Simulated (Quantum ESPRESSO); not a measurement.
# E(M) of CePb3, part 2 of 2

Wanted: E(M) for CePb3 from a parallel start.

Quantum ESPRESSO 7.5; PBE; plane waves with SSSP 1.3 efficiency PBE potentials, no spin-orbit coupling.

So far, absolute magnetization (μB): step 2 (the free run) 0.952; step 4 (tot magnetization 0.258, fixed moment 0.258 μB a cell) 0.305.

The database entry behind the starting cell is an old determination (1935), so it need not match the best structure at ambient conditions.

### 5. Moment fixed at 0.516 μB

The input, pw.py:

```python
from ase import Atoms
from ase.calculators.espresso import Espresso, EspressoProfile

atoms = Atoms(['Ce', 'Pb', 'Pb', 'Pb'],
    cell=[[4.864, 0.0, 0.0],
         [0.0, 4.864, 0.0],
         [0.0, 0.0, 4.864]],
    scaled_positions=[[0.0, 0.0, 0.0],
         [0.0, 0.5, 0.5],
         [0.5, 0.0, 0.5],
         [0.5, 0.5, 0.0]],
    pbc=True,
    magmoms=[0.516, 0.0, 0.0, 0.0])
input_data = {
    'control': {'calculation': 'scf', 'prefix': 'pwscf', 'outdir': './tmp', 'disk_io': 'nowf'},
    'system': {'ecutwfc': 50.0, 'ecutrho': 300.0, 'nbnd': 37, 'occupations': 'smearing', 'smearing': 'fd', 'degauss': 0.00734986, 'nspin': 2, 'tot_magnetization': 0.516},
    'electrons': {'conv_thr': 8e-09, 'electron_maxstep': 150, 'mixing_beta': 0.3},
}
atoms.calc = Espresso(
    profile=EspressoProfile(command='mpirun -n 2 pw.x -nk 2', pseudo_dir='pseudo'),
    pseudopotentials={'Pb': 'Pb.pbe-dn-kjpaw_psl.0.2.2.UPF', 'Ce': 'Ce.paw.z_12.atompaw.wentzcovitch.v1.2.upf'},
    input_data=input_data,
    kpts=(4, 4, 4),
    koffset=(0, 0, 0))
atoms.get_potential_energy()
energy = atoms.calc.results['free_energy']
print(f'free energy: {energy:.6f} eV')
print('site moments (muB):', atoms.get_magnetic_moments().round(3))
```

Command:

```bash
> OMP_NUM_THREADS=1 python3 pw.py > pw.log
```

Output:

```text
     [... lines left out ...]
free energy: -42093.467512 eV
site moments (muB): [ 0.508 -0.003 -0.003 -0.003]
--- espresso.pwo ---
Program PWSCF v.7.5 starts
     [... lines left out ...]
     number of atoms/cell      =            4
     [... lines left out ...]
     number of electrons       =        54.00 (up:  27.26, down:  26.74)
     number of Kohn-Sham states=           37
     kinetic-energy cutoff     =      50.0000  Ry
     charge density cutoff     =     300.0000  Ry
     scf convergence threshold =      8.0E-09
     [... lines left out ...]
     48 Sym. Ops., with inversion, found
     [... lines left out ...]
     number of k points=    10  Fermi-Dirac smearing, width (Ry)=  0.0073
     [... lines left out ...]
     iteration # 33     ecut=    50.00 Ry     beta= 0.30
     [... lines left out ...]
     Magnetic moment per site  (integrated on atomic sphere of radius R)
     atom   1 (R=0.292)  charge=  9.9647  magn=  0.5083
     atom   2 (R=0.292)  charge= 12.8186  magn= -0.0027
     atom   3 (R=0.292)  charge= 12.8186  magn= -0.0027
     atom   4 (R=0.292)  charge= 12.8186  magn= -0.0027
     [... lines left out ...]
     the spin up/dw Fermi energies are    12.7210   12.7738 ev
!    total energy              =   -3093.81306885 Ry
     [... lines left out ...]
     estimated scf accuracy    <          5.4E-10 Ry
     smearing contrib. (-TS)   =      -0.01672941 Ry
     [... lines left out ...]
     total magnetization       =     0.52 Bohr mag/cell
     absolute magnetization    =     0.56 Bohr mag/cell
     convergence has been achieved in  33 iterations
```

The job ended after 2.8 min (2 MPI ranks of Arm Neoverse V2, shared host; peak memory 0.93 GiB; 5.6 min of CPU time).

Read from the output:

| Item | Value |
| --- | --- |
| magnetization | 0.516 μB |
| absolute magnetization | 0.556 μB |
| half the difference of the two Fermi energies | -26.4 meV |
| largest moment | 0.5083 μB |

### 6. What a mistake does

As a test, an input with a fault in it is run.

The input, pw.in:

```
&CONTROL
  calculation = 'scf'
  prefix = 'pwscf'
  outdir = './tmp'
  pseudo_dir = './pseudo'
  disk_io = 'nowf'
/
&SYSTEM
  ibrav = 0
  nat = 4
  ntyp = 2
  ecutwfc = 50
  ecutrho = 300
  nbnd = 37
  occupations = 'smearing'
  smearing = 'fd'
  degauss = 0.00734986
  nspin = 2
  noncolin = .true.
  starting_magnetization(1) = 0.0833
  starting_magnetization(2) = 0
/
&ELECTRONS
  conv_thr = 8d-09
  electron_maxstep = 75
  mixing_beta = 0.3
/
ATOMIC_SPECIES
Ce    140.1160 Ce.paw.z_12.atompaw.wentzcovitch.v1.2.upf
Pb    207.2000 Pb.pbe-dn-kjpaw_psl.0.2.2.UPF
CELL_PARAMETERS angstrom
   4.8640000000    0.0000000000    0.0000000000
   0.0000000000    4.8640000000    0.0000000000
   0.0000000000    0.0000000000    4.8640000000
ATOMIC_POSITIONS crystal
Ce      0.0000000000    0.0000000000    0.0000000000
Pb      0.0000000000    0.5000000000    0.5000000000
Pb      0.5000000000    0.0000000000    0.5000000000
Pb      0.5000000000    0.5000000000    0.0000000000
K_POINTS automatic
4 4 4 0 0 0
```

Command:

```bash
> OMP_NUM_THREADS=1 mpirun -n 2 pw.x -nk 2 -in pw.in > pw.out
```

Output:

```text
     [... lines left out ...]
Program PWSCF v.7.5 starts
     Error in routine iosys (1):
     noncolin .and. nspin==2 are conflicting flags
 %%%%%%%%%%%%%%%%%%%%%%%%%%%%%%%%%%%%%%%%%%%%%%%%%%%%%%%%%%%%%%%%%%%%%%%%%%%%%%
     stopping ...
```

Run time: 0.5 s. Hardware: 2 MPI ranks; peak memory 0.05 GiB.

The input was rejected at the start.

The program's message: “iosys (1): noncolin .and. nspin==2 are conflicting flags”

The fault put into the input: nspin and noncolin together.

### 7. E(M)

The runs not shown differ in the target, the start and the number of states alone. The point at 0.95 μB is the free run, entered with slope zero.

Table of energy over the lowest by total spin moment:

```
total spin moment (μB a cell)  energy over the lowest (meV a cell)
                        0.000                                 16.4
                        0.258                                 13.7
                        0.516                                 7.37
                        0.774                                 1.51
                        0.948                                    0
                        1.032                                0.425
                        1.290                                 8.40
                        1.548                                 30.6
```

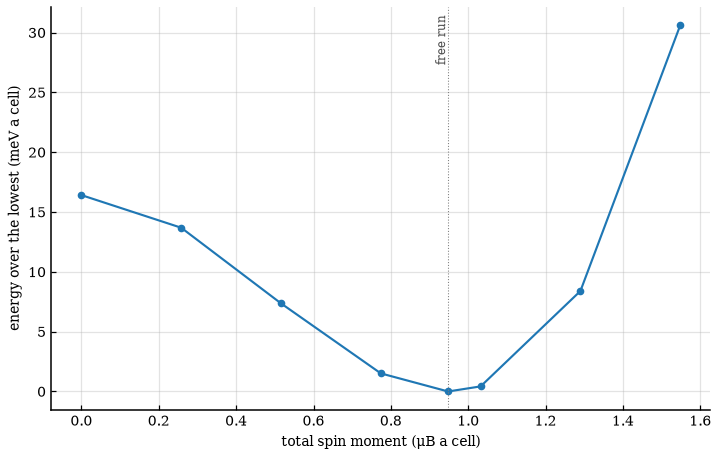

Energy over the lowest, plotted against total spin moment.

The dE/dM by total spin moment:

| total spin moment (μB a cell) | dE/dM (meV/μB) |
| --- | --- |
| 0.000 | -0.0458 |
| 0.258 | -19.9 |
| 0.516 | -26.4 |
| 0.774 | -16.1 |
| 0.948 | 0 |
| 1.032 | 10.4 |
| 1.290 | 54.7 |
| 1.548 | 122 |

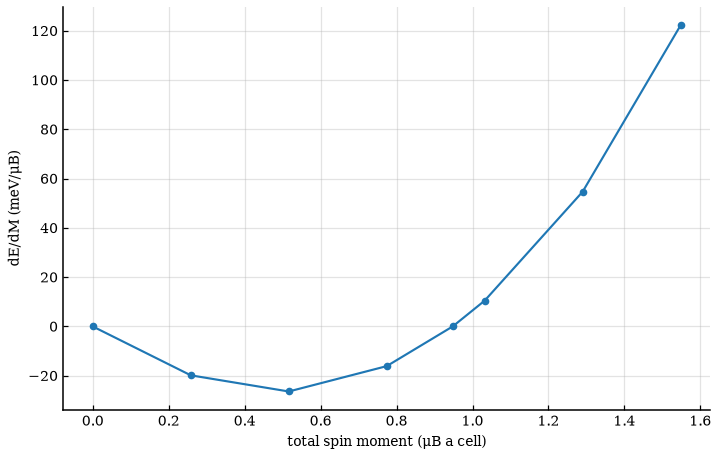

dE/dM, plotted against total spin moment.

Table of largest site moment by total spin moment:

| total spin moment (μB a cell) | largest site moment (μB) |
| --- | --- |
| 0.000 | 4.6e-5 |
| 0.258 | 0.273 |
| 0.516 | 0.508 |
| 0.774 | 0.697 |
| 0.948 | 0.801 |
| 1.032 | 0.847 |
| 1.290 | 0.966 |
| 1.548 | 1.06 |

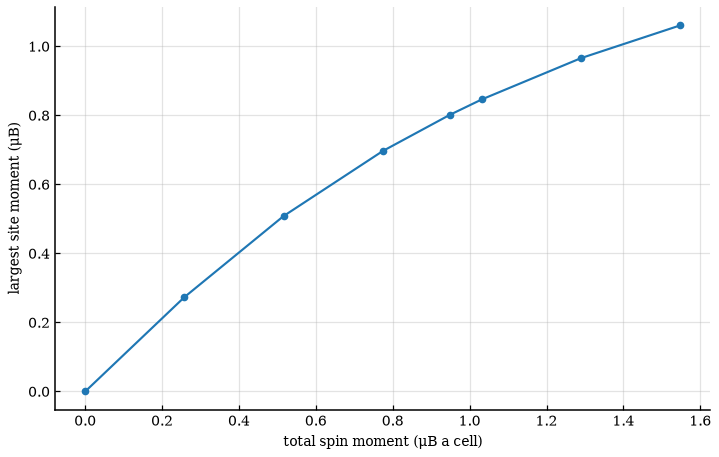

Largest site moment, plotted against total spin moment.

### 8. Results

| Item | Value |
| --- | --- |
| moment of the free run | 0.95 μB a cell |
| energy at zero total moment | 16.4 meV a cell over the lowest |
| ΔE/ΔM² from the lowest point to 1.29 and to 0.77 μB | 72 and 50 meV/μB² |

In words: At zero total moment the site moments vanish, so the 16 meV a cell is the energy of forming them. The points show one minimum alone. The cell holds one seeded atom, so opposed orders, which may lie lower, cannot form in it. Open 4f shells have many stationary orbital fillings, so the state need not be the lowest, and spin-only moments miss the orbital part. Without a U the 4f states are treated as itinerant, which they seldom are. Energies are free energies at an electronic temperature of 1160 K, which lowers moments and differences where the moments are itinerant.

[Logs and program files are shortened in this print: banners, set-up blocks, solver, clock and traceback lines can be left out without a mark of their own.]

[Logs are printed without paths, hosts, clocks, repeated set-up lines and the standing remarks that a program may print on its own settings, such as how far it seeks lower states.]

[Hosts, paths, dates, database ids (printed as entryN), source tags and the programs' standing remarks are cut or masked in the printed files.]

[Where a cell is said to come from a database of computed structures, the database is the Materials Project.]
